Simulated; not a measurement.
**GaN (F-43m): H_N, q = +1**

How does the lattice of GaN (F-43m) respond to H_N at charge +1, and which states lie at the filling edge? The model is a cell of 54 host atoms with 1 N taken out and 1 H put in.

Program: an electronic-structure code. Level of theory: plane-wave PAW DFT, r2SCAN; relaxation and single points of a defect supercell at fixed charge in a uniform background. Results are calculated unless marked as measured.

### Step 1. Set-up

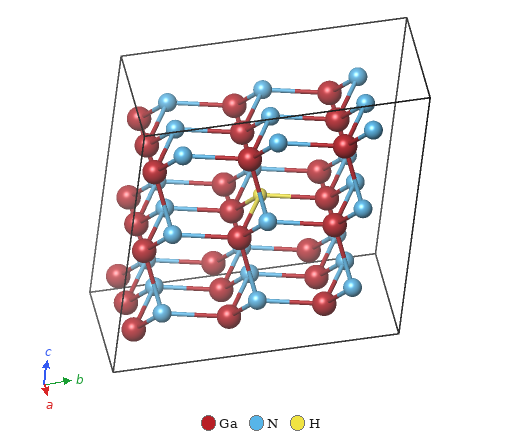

Start, viewed slightly off an axis; gallium red, nitrogen blue, hydrogen yellow.

The cell holds 54 atoms: 27 Ga, 26 N and 1 H. Its edges and angles: a = 9.542 Å, b = 9.542 Å, c = 9.542 Å, α = 60.0°, β = 60.0°, γ = 60.0°. It derives from GaN (space group F-43m). Nearest the centre at fractional (0.417, 0.417, 0.417): H28 at 0.00 Å, Ga29 at 1.95 Å, Ga45 at 1.95 Å, Ga33 at 1.95 Å, Ga27 at 1.95 Å, N46 at 3.18 Å, N34 at 3.18 Å, N16 at 3.18 Å. The cell carries charge +1.

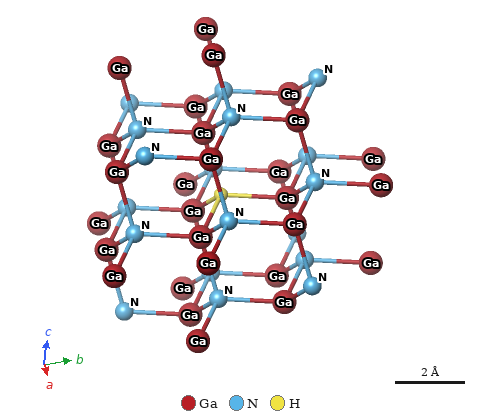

The atoms within 5 Å of the centre.

As a file:

```xyz
54
Lattice="0.0000 6.7473 6.7473 6.7473 0.0000 6.7473 6.7473 6.7473 0.0000" Properties=species:S:1:pos:R:3 pbc="T T T"
Ga    0.0000    0.0000    0.0000
N     1.1245    1.1245    1.1245
Ga    2.2491    2.2491    0.0000
N     3.3736    3.3736    1.1245
Ga    4.4982    4.4982    0.0000
N     5.6227    5.6227    1.1245
Ga    2.2491    0.0000    2.2491
N     3.3736    1.1245    3.3736
Ga    4.4982    2.2491    2.2491
N     5.6227    3.3736    3.3736
Ga    6.7473    4.4982    2.2491
N     7.8718    5.6227    3.3736
Ga    4.4982    0.0000    4.4982
N     5.6227    1.1245    5.6227
Ga    6.7473    2.2491    4.4982
N     7.8718    3.3736    5.6227
Ga    8.9964    4.4982    4.4982
N    10.1209    5.6227    5.6227
Ga    0.0000    2.2491    2.2491
N     1.1245    3.3736    3.3736
Ga    2.2491    4.4982    2.2491
N     3.3736    5.6227    3.3736
Ga    4.4982    6.7473    2.2491
N     5.6227    7.8718    3.3736
Ga    2.2491    2.2491    4.4982
N     3.3736    3.3736    5.6227
Ga    4.4982    4.4982    4.4982
H     5.6227    5.6227    5.6227
Ga    6.7473    6.7473    4.4982
N     7.8718    7.8718    5.6227
Ga    4.4982    2.2491    6.7473
N     5.6227    3.3736    7.8718
Ga    6.7473    4.4982    6.7473
N     7.8718    5.6227    7.8718
Ga    8.9964    6.7473    6.7473
N    10.1209    7.8718    7.8718
Ga    0.0000    4.4982    4.4982
N     1.1245    5.6227    5.6227
Ga    2.2491    6.7473    4.4982
N     3.3736    7.8718    5.6227
Ga    4.4982    8.9964    4.4982
N     5.6227   10.1209    5.6227
Ga    2.2491    4.4982    6.7473
N     3.3736    5.6227    7.8718
Ga    4.4982    6.7473    6.7473
N     5.6227    7.8718    7.8718
Ga    6.7473    8.9964    6.7473
N     7.8718   10.1209    7.8718
Ga    4.4982    4.4982    8.9964
N     5.6227    5.6227   10.1209
Ga    6.7473    6.7473    8.9964
N     7.8718    7.8718   10.1209
Ga    8.9964    8.9964    8.9964
N    10.1209   10.1209   10.1209
```

The host's dielectric constants go in as inputs: 6.00 for the electrons alone, 10.56 with the ions, computed on the host (DFPT, PBEsol, on the r2SCAN cell), and a cell off the functional's own equilibrium shifts the ionic part.

The cell's shortest repeat is 9.5 Å.

Spin is on, and the cell's moment is fixed at 1 μB.

### Step 2. Relaxing the atoms, r2SCAN

Each atom starts 0.05 Å or so off its site in a random direction: a symmetric start keeps its symmetry, and would miss off-centre moves and Jahn–Teller distortions. Forces are taken on a 2×2×2 shifted mesh. The cell holds 1 electron fewer than the neutral one, with a uniform background that keeps it neutral on the whole. The electron count is odd, so at least one spin is unpaired; this run locks the moment at 1 μB.

qp1_M1.relax/input.yaml reads:

```yaml
crystal:
  lattice:
    - [0.0, 2.24909694, 2.24909694]
    - [2.24909694, 0.0, 2.24909694]
    - [2.24909694, 2.24909694, 0.0]
  atoms:
    - { symbol: Ga, position: [0.0, 0.0, 0.0] }
    - { symbol: "N", position: [0.25, 0.25, 0.25] }
  supercell: [3, 3, 3]
  defects: [{ substitution: { at: 27, symbol: H } }]
total_charge: 1
basis:
  ecutwfc: 500
  xc_grid: 2
hamiltonian:
  xc: r2scan
  pseudopotentials: { kind: paw, paw: { folder: soft_1 } }
kpoints:
  mp_grid: { grid: [2, 2, 2], shift: [0.5, 0.5, 0.5] }
magnetization:
  spin_polarized: true
  initial_magnetization: 1
  spin_locking: { lock_magnetization: hard }
scf:
  occupations: { method: fixed }
  max_iter: 80
output:
  forces: true
  charged_corrections: { epsilon: 6.0, static_epsilon: 10.56 }
relax:
  f_tol: 0.02
  max_steps: 80
  random_displacement: { amplitude: 0.05, seed: 7825 }
checkpoint:
  write: "../qp1_M1.relax.run"
  compress: false
  write_wavefunctions: true
  write_every: 100000
```

Launch:

```bash
$ dft run input.yaml --threads 4 --pin off --max-ram 15073MiB --backend cpu --events-out ev --progress --plain --runs-dir out
```

Numbers of over 12 decimals in the logs are rounded to 6 here.

The log of the run:

```text
[... repeated set-up lines and file paths are left out, and long positions are rounded to six places ...]
Warning: This run holds its total moment fixed (magnetization.spin_locking.lock_magnetization: hard) and mixes its density by anderson or broyden (scf.mixing.algorithm, typed or taken by auto). [...]
Engine: dft, aarch64-unknown-linux-gnu
Pseudopotentials: kind: paw
Pseudopotential: Ga, paw, valence charge 13, recommended cutoff 500 eV (meta_gga), soft_1/Ga.paw
Pseudopotential: N, paw, valence charge 5, recommended cutoff 500 eV (meta_gga), soft_1/N.paw
Pseudopotential: H, paw, valence charge 1, recommended cutoff 500 eV (meta_gga), soft_1/H.paw
Functional definition: r2SCAN
  parameter k0 = 0.174
  parameter k1 = 0.065
  parameter a1 = 4.9479
  exchange = r2scan_x(k0 = k0, k1 = k1, a1 = a1)
  correlation = r2scan_c
Crystal: 54 atoms, lattice volume = 614.353 Å³
Basis set: ecut = 500 eV, 15593 PW (Γ), exchange–correlation on 144×144×144 points (8 copies of the dense FFT grid, shifted against one another)
Bands: 295, of which v1, the nominal top of the filled ones, is band 241 counted from 1 (240 counted from 0)
Symmetry: 1 space group operations
k-points: 4 of 8 (time reversal used)
Non-local potential: Ga, projectors of the file, l = 0: 2, l = 1: 2, l = 2: 3, l = 3: 1
Non-local potential: N, projectors of the file, l = 0: 2, l = 1: 2, l = 2: 1
Non-local potential: H, projectors of the file, l = 0: 2, l = 1: 1
PAW form: soft (Blöchl's): semilocal exchange-correlation on the pseudo side does not see the compensation charge
PAW frozen core: Ga, regenerated for the run's functional (the file was generated under x = pbe(κ = 0.804, μ = 0.219515), c = pbe(β = 0.066725))
PAW frozen core: N, regenerated for the run's functional (the file was generated under x = pbe(κ = 0.804, μ = 0.219515), c = pbe(β = 0.066725))
PAW one-centre angular grid: Ga, 590 points (default); XC on 160 Gauss nodes
PAW one-centre angular grid: N, 302 points (default); XC on 160 Gauss nodes
PAW one-centre angular grid: H, 302 points (default); XC on 160 Gauss nodes
Initial density: superposition of atomic densities (chi_scale 0.1, normalization cell, long waves kept (reshape's long-wave potential 0.23 eV rms))
Starting moments: Σ|m| = 1 μB on 54 of 54 sites
Initial wavefunctions: pseudopotential atomic-orbital guess
Functional: x = r2scan, c = r2scan; τ floored in thin density (d = 2e-4 eV/Å³)
SCF iter   1: F=—  HF=-112412.522212 eV  |F-HF|=—  |Δ(HF+E_count)|=         —  Δρ=6.12e-2 (↑5.83e-2 ↓6.12e-2)  dr2=6.72e1  dr2_τ=1.81e0  dr2_m=4.30e-2  M=1.000 μB ∫|m|=1.025 μB  β_m=1.20  ethr=3.10e-3  ⟨swp⟩=4.0  Hψ=6223  notcnv=0  defer=390
preconditioner: auto → Resta (q_TF=auto, 2.619 Å⁻¹)  ε∞=4.4  [insulator: Δε(μ)=0.308 eV  Ē_g=17.946 eV  n_scr=168 (ndim 8)  ℏωp=32.9 eV  f_vac=0.000  ε∞_Penn≈4.4]
spin=Collinear: Resta preconditioning applied to the charge; magnetization (m = ρ↑ − ρ↓) channel mixes plain (no charge-response kernel on spin).
SCF iter   2: F=—  HF=-112400.825561 eV  |F-HF|=—  |Δ(HF+E_count)|=    1.17e1  Δρ=3.81e-2 (↑3.81e-2 ↓3.77e-2)  dr2=2.39e1  dr2_τ=9.66e-2  dr2_m=1.76e-3  M=1.000 μB ∫|m|=1.124 μB  β_m=1.20  ethr=3.10e-3  ⟨swp⟩=2.0  Hψ=4448  notcnv=0  defer=414  κ⁻¹=1.0e0(r=1)
SCF iter   3: F=—  HF=-112398.498502 eV  |F-HF|=—  |Δ(HF+E_count)|=    2.33e0  Δρ=1.73e-2 (↑1.67e-2 ↓1.73e-2)  dr2=3.96e0  dr2_τ=2.18e-2  dr2_m=1.77e-3  M=1.000 μB ∫|m|=1.144 μB  β_m=1.20  ethr=3.10e-3  ⟨swp⟩=2.0  Hψ=3601  notcnv=0  defer=414  κ⁻¹=7.4e-2(r=2)
SCF iter   4: F=—  HF=-112398.289271 eV  |F-HF|=—  |Δ(HF+E_count)|=   2.09e-1  Δρ=9.06e-3 (↑9.06e-3 ↓8.87e-3)  dr2=1.17e0  dr2_τ=1.05e-2  dr2_m=4.72e-4  M=1.000 μB ∫|m|=1.122 μB  β_m=1.20  ethr=8.23e-4  ⟨swp⟩=2.0  Hψ=2365  notcnv=0  defer=419  κ⁻¹=1.1e-2(r=3)
SCF iter   5: F=—  HF=-112398.203247 eV  |F-HF|=—  |Δ(HF+E_count)|=   8.60e-2  Δρ=2.67e-3 (↑2.67e-3 ↓2.29e-3)  dr2=6.96e-2  dr2_τ=4.42e-4  dr2_m=6.23e-4  M=1.000 μB ∫|m|=1.113 μB  β_m=1.20  ethr=2.44e-4  ⟨swp⟩=2.0  Hψ=2622  notcnv=0  defer=418  κ⁻¹=3.3e-4(r=4)
SCF iter   6: F=—  HF=-112398.239536 eV  |F-HF|=—  |Δ(HF+E_count)|=   3.63e-2  Δρ=1.90e-3 (↑1.64e-3 ↓1.90e-3)  dr2=3.41e-2  dr2_τ=1.78e-4  dr2_m=2.61e-4  M=1.000 μB ∫|m|=1.125 μB  β_m=1.20  ethr=1.45e-5  ⟨swp⟩=2.1  Hψ=2615  notcnv=0  defer=420  κ⁻¹=3.1e-4(r=5)
SCF iter   7: F=—  HF=-112398.263257 eV  |F-HF|=—  |Δ(HF+E_count)|=   2.37e-2  Δρ=3.79e-4 (↑3.79e-4 ↓3.36e-4)  dr2=2.15e-3  dr2_τ=1.39e-5  dr2_m=5.38e-5  M=1.000 μB ∫|m|=1.133 μB  β_m=1.20  ethr=7.09e-6  ⟨swp⟩=2.0  Hψ=3898  notcnv=0  defer=420  κ⁻¹=2.2e-5(r=6)
SCF iter   8: F=—  HF=-112398.263429 eV  |F-HF|=—  |Δ(HF+E_count)|=   1.71e-4  Δρ=1.54e-4 (↑1.54e-4 ↓1.47e-4)  dr2=3.41e-4  dr2_τ=3.33e-6  dr2_m=4.48e-6  M=1.000 μB ∫|m|=1.120 μB  β_m=1.20  ethr=4.48e-7  ⟨swp⟩=2.4  Hψ=4305  notcnv=0  defer=419  κ⁻¹=6.8e-6(r=7)
SCF iter   9: F=—  HF=-112398.263992 eV  |F-HF|=—  |Δ(HF+E_count)|=   5.63e-4  Δρ=7.43e-5 (↑7.43e-5 ↓7.43e-5)  dr2=4.76e-5  dr2_τ=7.85e-7  dr2_m=1.35e-6  M=1.000 μB ∫|m|=1.120 μB  β_m=1.20  ethr=7.10e-8  ⟨swp⟩=2.0  Hψ=3879  notcnv=0  defer=420  κ⁻¹=1.5e-6(r=8)
SCF iter  10: F=—  HF=-112398.264165 eV  |F-HF|=—  |Δ(HF+E_count)|=   1.74e-4  Δρ=4.43e-5 (↑4.43e-5 ↓4.21e-5)  dr2=1.52e-5  dr2_τ=1.68e-7  dr2_m=1.37e-7  M=1.000 μB ∫|m|=1.122 μB  β_m=1.20  ethr=2.08e-9  ⟨swp⟩=4.0  Hψ=7713  notcnv=0  κ⁻¹=4.5e-7(r=8)
SCF iter  11: F=—  HF=-112398.264220 eV  |F-HF|=—  |Δ(HF+E_count)|=   5.49e-5  Δρ=2.60e-5 (↑2.43e-5 ↓2.60e-5)  dr2=6.04e-6  dr2_τ=5.08e-8  dr2_m=7.17e-8  M=1.000 μB ∫|m|=1.122 μB  β_m=1.20  ethr=2.08e-9  ⟨swp⟩=3.0  Hψ=6240  notcnv=0  κ⁻¹=7.6e-7(r=8)
SCF iter  12: F=-112398.264233 eV  HF=-112398.264233 eV  |F-HF|=1.12e-7  |Δ(HF+E_count)|=   1.27e-5  Δρ=7.70e-6 (↑7.59e-6 ↓7.70e-6)  dr2=9.15e-7  dr2_τ=6.99e-9  dr2_m=3.31e-8  M=1.000 μB ∫|m|=1.122 μB  ethr=1.25e-9  ⟨swp⟩=3.0  Hψ=6221  notcnv=0
SCF 1 converged in 12 iterations: F = -112398.264233 eV  dr2 = 9.15e-7
  greatest PAW one-centre occupation: 0.994 electrons in one spin orbital (limit 2), on the Ga atom at site 44 (counted from 0), in its partial waves of l = 2
relax step   1: F+E_penalty+E_count = -112398.26423299 eV  Δ(F+E_penalty+E_count) = +0.000e0 eV  max|allowed force component| = 1.593e0 eV/Å  Δτ_max = 0.0000 Å  (12 SCF iters, dr2 threshold 1.00e-5 eV, accepted)
[... the SCF cycles and remarks between the steps are left out from here to the last step ...]
relax step   2: F+E_penalty+E_count = -112399.45324709 eV  Δ(F+E_penalty+E_count) = -1.189e0 eV  max|allowed force component| = 8.716e-1 eV/Å  Δτ_max = 0.1491 Å  (8 SCF iters, dr2 threshold 1.00e-4 eV, accepted)
[...]
SCF iter   3: F=—  HF=-112400.033613 eV  |F-HF|=—  |Δ(HF+E_count)|=   5.71e-5  Δρ=1.28e-4 (↑1.24e-4 ↓1.28e-4)  dr2=1.48e-4  dr2_τ=4.35e-7  dr2_m=1.68e-7  M=1.000 μB ∫|m|=1.098 μB  β_m=1.20  ethr=1.04e-7  ⟨swp⟩=2.0  Hψ=3410  notcnv=0  defer=393  κ⁻¹=1.4e-1(r=2)
SCF iter   4: F=—  HF=-112400.033621 eV  |F-HF|=—  |Δ(HF+E_count)|=   7.93e-6  Δρ=2.22e-5 (↑2.10e-5 ↓2.22e-5)  dr2=1.38e-5  dr2_τ=4.67e-8  dr2_m=5.08e-8  M=1.000 μB ∫|m|=1.098 μB  β_m=1.20  ethr=3.08e-8  ⟨swp⟩=2.0  Hψ=3820  notcnv=0  defer=394  κ⁻¹=4.4e-3(r=3)
SCF iter   5: F=—  HF=-112400.033591 eV  |F-HF|=—  |Δ(HF+E_count)|=   2.94e-5  Δρ=1.36e-5 (↑1.36e-5 ↓1.27e-5)  dr2=5.04e-6  dr2_τ=1.16e-8  dr2_m=3.38e-8  M=1.000 μB ∫|m|=1.098 μB  β_m=1.20  ethr=2.86e-9  ⟨swp⟩=2.0  Hψ=3682  notcnv=0  defer=392  κ⁻¹=2.1e-3(r=4)
SCF iter   6: F=—  HF=-112400.033593 eV  |F-HF|=—  |Δ(HF+E_count)|=   1.51e-6  Δρ=7.02e-6 (↑6.43e-6 ↓7.02e-6)  dr2=1.16e-6  dr2_τ=4.56e-9  dr2_m=1.57e-8  M=1.000 μB ∫|m|=1.098 μB  β_m=1.20  ethr=1.05e-9  ⟨swp⟩=2.0  Hψ=3684  notcnv=0  defer=392  κ⁻¹=6.3e-4(r=5)
SCF iter   7: F=—  HF=-112400.033593 eV  |F-HF|=—  |Δ(HF+E_count)|=   1.52e-7  Δρ=2.54e-6 (↑2.42e-6 ↓2.54e-6)  dr2=1.64e-7  dr2_τ=6.21e-10  dr2_m=3.39e-9  M=1.000 μB ∫|m|=1.098 μB  β_m=1.20  ethr=2.41e-10  ⟨swp⟩=2.0  Hψ=3777  notcnv=0  defer=392  κ⁻¹=1.6e-4(r=6)
SCF iter   8: F=—  HF=-112400.033593 eV  |F-HF|=—  |Δ(HF+E_count)|=   5.66e-8  Δρ=1.41e-6 (↑1.32e-6 ↓1.41e-6)  dr2=4.22e-8  dr2_τ=1.83e-10  dr2_m=5.41e-10  M=1.000 μB ∫|m|=1.098 μB  β_m=1.20  ethr=2.08e-11  ⟨swp⟩=3.5  Hψ=6239  notcnv=0  κ⁻¹=3.8e-5(r=7)
SCF iter   9: F=-112400.033593 eV  HF=-112400.033593 eV  |F-HF|=2.00e-8  |Δ(HF+E_count)|=   7.35e-8  Δρ=7.41e-7 (↑7.11e-7 ↓7.41e-7)  dr2=1.08e-8  dr2_τ=5.39e-11  dr2_m=5.09e-11  M=1.000 μB ∫|m|=1.098 μB  ethr=8.77e-12  ⟨swp⟩=3.5  Hψ=6163  notcnv=0
SCF 16 converged in 9 iterations: F = -112400.033593 eV  dr2 = 1.08e-8
relax step  16: F+E_penalty+E_count = -112400.03359277 eV  Δ(F+E_penalty+E_count) = -6.236e-4 eV  max|allowed force component| = 1.067e-2 eV/Å  Δτ_max = 0.0059 Å  (9 SCF iters, accepted)
NSCF: frozen V_eff on 4 k-points
the band table was solved once a step of the walk had ended and its energy, with any forces and stress, was formed, with the checks that follow a solve (9125 applications of the Hamiltonian). They found nothing against the state; [...]
iter 1 solved again at ethr=2.25e-12 eV; its pass at ethr=3.10e-3 eV (dr2=1.08e-8 eV) is discarded
SCF iter   1: F=—  HF=-112400.033593 eV  |F-HF|=—  |Δ(HF+E_count)|=         —  Δρ=7.41e-7 (↑7.11e-7 ↓7.41e-7)  dr2=1.08e-8  dr2_τ=5.38e-11  dr2_m=5.09e-11  M=1.000 μB ∫|m|=1.098 μB  β_m=1.20  ethr=2.25e-12  ⟨swp⟩=2.9  Hψ=8577  notcnv=0
SCF iter   2: F=-112400.033593 eV  HF=-112400.033593 eV  |F-HF|=1.10e-8  |Δ(HF+E_count)|=   1.12e-8  Δρ=5.72e-7 (↑5.72e-7 ↓5.72e-7)  dr2=6.67e-9  dr2_τ=2.78e-11  dr2_m=2.77e-12  M=1.000 μB ∫|m|=1.098 μB  ethr=2.25e-12  ⟨swp⟩=2.0  Hψ=4316  notcnv=0
SCF 17 converged in 2 iterations: F = -112400.033593 eV  dr2 = 6.67e-9
NSCF: frozen V_eff on 4 k-points
the band table was solved once a step of the walk had ended and its energy, with any forces and stress, was formed, with the checks that follow a solve (7045 applications of the Hamiltonian). They found nothing against the state; [...]
SCF converged after 2 iterations
Stability not checked: this state was not tested for a lower state beside it, because the mixer in use, unlike msr1, does not test its closes by its own steps (another_mixer; see scf.mixing.algorithm and scf.lower_state_search)
Magnetization: 1.0000 μB (241.0000 up, 240.0000 down)
Absolute magnetization: 1.0999 μB (∫|ρ↑−ρ↓|, with the PAW one-centre terms)
Spin contamination: 0.0045 ħ² per cell (⟨S²⟩ above its minimum at these occupations)
Per-site moments (μB) at R_I (Å): [(4.779146911993547e-5, 0.802375), (0.00100889, 0.801091), (0.00303596, 0.800112), [... 51 left out ...]
Free energy (F): -112400.033593 eV
Harris-Foulkes:  -112400.033593 eV  (|F-HF|=1.10e-8)
Internal energy: -112400.033593 eV  (E = F + TS)
E sigma→0 (E₀):  -112400.033593 eV
Fermi energy:    10.992284 (↑ 10.992284, ↓ 9.194372) eV
--- Per-component energies (eV) ---
  E_band       = -476.186602
  E_kinetic    = 6364.609908
  E_local      = -38468.937099  (includes V_loc(G=0)·N_el)
  E_nonlocal   = -1471.403755
  E_hartree    = 24383.766643
  E_xc         = -3068.612646
  E_vxc        = -3696.520377  (∫ρ·V_xc dr)
  E_paw        = -57680.790052  (= ΣΔE_a)
  E_vpaw       = -12172.857967  (= ΣTr[D̂ρ^β])
  E_aug_tail   = 0.000435  (compensation charges beyond the density's cutoff)
  E_vtau       = 201.388766  (kinetic-family band-sum trace: ∫τ·v_τ [+ j·A + Jᵃ·Aᵃ] dr)
  E_ewald      = -42440.265578
  E_core_change = -18.401449  (= ΣΔE_core)
  E_smearing   = -0.000000  (= −TS)
  E_closure    = 0.000000  (closes the sum)
  E_deformation_potential = 17.958887  (in the stress; not in F)
  Σ components = -112400.033593   (vs F -112400.033593, Δ=0.00e0)
--- Forces (eV/Å), atoms counted from 1 ---
  atom   1  Ga     0.00053936    -0.00136958    -0.00106173
  atom   2  N     -0.00081832     0.00111175     0.00033965
  [... 9 atoms left out ...]
  atom  12  N      0.00362416    -0.00101504    -0.00242273
  [... 3 atoms left out ...]
  atom  16  N      0.00264151    -0.00023803     0.00030330
  [... 10 atoms left out ...]
  atom  27  Ga    -0.00818460    -0.00790552    -0.01069281
  atom  28  H     -0.00197432     0.00138955     0.00169181
  atom  29  Ga     0.00313944     0.00867670    -0.00728012
  atom  30  N      0.00146863     0.00189160    -0.00057368
  [... 2 atoms left out ...]
  atom  33  Ga     0.00390770    -0.00798332     0.00865988
  atom  34  N      0.00074876     0.00046076    -0.00042084
  [... 10 atoms left out ...]
  atom  45  Ga    -0.00796872     0.00533834     0.00517434
  atom  46  N     -0.00193937     0.00015876     0.00116029
  [... 8 atoms left out ...]
  max |Σ_I F_I| component: 1.58e-3 eV/Å
--- Charged-cell corrections in eV (Makov–Payne, q = +1.000 e, ε = 10.560) ---
  F (periodic)     = -112400.033593  (uncorrected; the corrections below are reported, never added to it)
  E_corr1          = +0.231646  (monopole, q²α_M/2εL)
  F Makov-Payne    = -112399.801947  (F + E_corr1; no measured alignment; for a localised charge, not one spread in a band: unchecked)
  no potential alignment in this run, which stands beside a crystal: run the host's input off dft write-host-input, and read the two finished runs by dft place-levels (neither reads a slab, a wire or a sheet, whose cell leaves a vacuum)
--- Band table (eV; the first three rows and the last of 8) ---
  k-point 0 ↑: bands = ["-7.3723", "-6.9308", "-6.7926", "-6.7407", [... 287 left out ...] "18.6921", "18.8558", "19.3023", "19.3757"]
  k-point 1 ↑: bands = ["-7.1927", "-7.0489", "-6.9026", "-6.8276", [... 287 left out ...] "18.4072", "18.9073", "18.9666", "19.0897"]
  [... further k-points left out ...]
--- Relaxed structure (16 steps of the walk, 15 accepted, 0 SCFs on fresh bases) ---
  F+E_penalty+E_count = -112400.03359277 eV   max|allowed force component| = 1.067e-2 eV/Å
  atoms:
    - { symbol: Ga, position: [0.000657, -0.000555, -0.001193] }
    - { symbol: N, position: [0.083831, 0.083159, 0.082517] }
    [... 9 atoms left out ...]
    - { symbol: N, position: [0.079097, 0.418542, 0.751190] }
    [... 3 atoms left out ...]
    - { symbol: N, position: [0.079095, 0.751854, 0.417869] }
    [... 10 atoms left out ...]
    - { symbol: Ga, position: [0.343083, 0.324013, 0.323304] }
    - { symbol: H, position: [0.364677, 0.468896, 0.468231] }
    - { symbol: Ga, position: [0.323153, 0.336237, 0.684114] }
    - { symbol: N, position: [0.417866, 0.418548, 0.751146] }
    [... 2 atoms left out ...]
    - { symbol: Ga, position: [0.323169, 0.684751, 0.335570] }
    - { symbol: N, position: [0.417870, 0.751837, 0.417852] }
    [... 10 atoms left out ...]
    - { symbol: Ga, position: [0.676349, 0.324010, 0.323341] }
    - { symbol: N, position: [0.746407, 0.414429, 0.413780] }
    [... 8 atoms left out ...]
```

Wall time 33 min (4 threads of Arm Neoverse V1, shared host); peak memory 6 GiB; 2.1 h of CPU time.

(Continued in part 2 of 2.)

[Logs are printed without paths, hosts, clocks, repeated set-up lines and the standing remarks that a program may print on its own settings, such as how far it seeks lower states.]

[Hosts, paths, dates, database ids (printed as entryN), source tags and the programs' standing remarks are cut or masked in the printed files.]

[A defect's name tells the site on which it was built; relaxed atoms can leave that site.]

[For some hosts the program warned that the k-mesh of the response run may be too coarse for force constants and the static dielectric constant; such warnings are not shown here.]
